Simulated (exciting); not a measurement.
# The O K edge of LiLuO₂: the core exciton

LiLuO₂ (space group I4₁/amd, No. 141); a = 4.310 Å and c = 9.956 Å. The absorbing O atom has two Li at 2.17 Å and three Lu at 2.17 to 2.23 Å as nearest neighbours. The O K edge comes from the Bethe–Salpeter equation on LDA bands in exciting, an all-electron program, with 42 empty bands on 3 × 3 × 4 k-points and a Lorentzian half width of 0.45 eV. The legend names which part of the interaction between the excited electron and the core hole is kept.

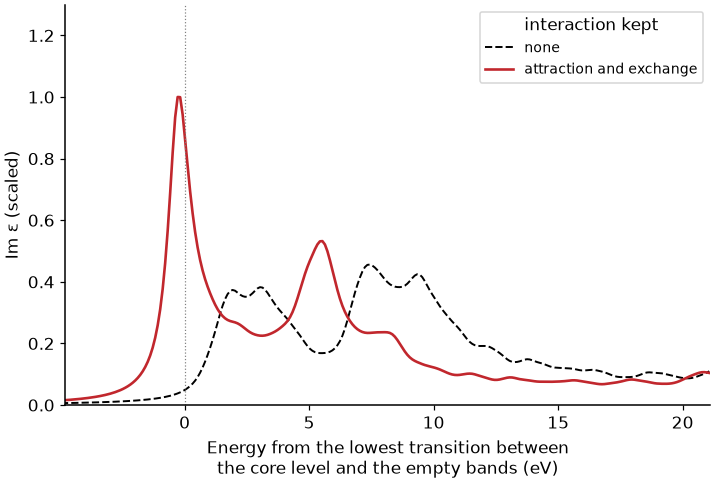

In the range drawn the curve without any interaction is highest at 7.4 and 9.4 eV, the one with the full interaction at −0.2 eV. Of the absorption drawn, the part below 3 eV rises from 18 to 42 %: the attraction between the electron and the hole moves weight down. The first bright line lies 0.6 eV below the plot's zero: there the electron is bound to the core hole, though the broadening merges the line with its neighbours. On 36 k-points such energies aren't converged. Fine structure above the first lines is partly a ripple of the mesh. The computed onset is no measured edge energy, so only energy differences are shown. Whether LiLuO₂ takes this structure at room conditions isn't tested here.

Wall times in the study that this comes from, which may hold more runs than are used here (exciting, LDA, LAPW, LiLuO2, 8 atoms), on shared hosts:

| run | k-mesh | empty bands | hardware | runs | wall time |
| --- | --- | --- | --- | --- | --- |
| SCF | 3×3×5 | – | 4 MPI ranks of Arm Neoverse V1 | 2 | 81 to 93 s each |
| core-level BSE | 3×3×4 | 42 | 4 MPI ranks of Arm Neoverse V1 | 1 | 44 min |
| independent-particle core spectrum, from stored matrix elements | 3×3×4 | 42 | 4 threads of Arm Neoverse V1 | 1 | 3 s |

Each time is that of one step. Some steps read the files of earlier runs, which need not all be listed here.
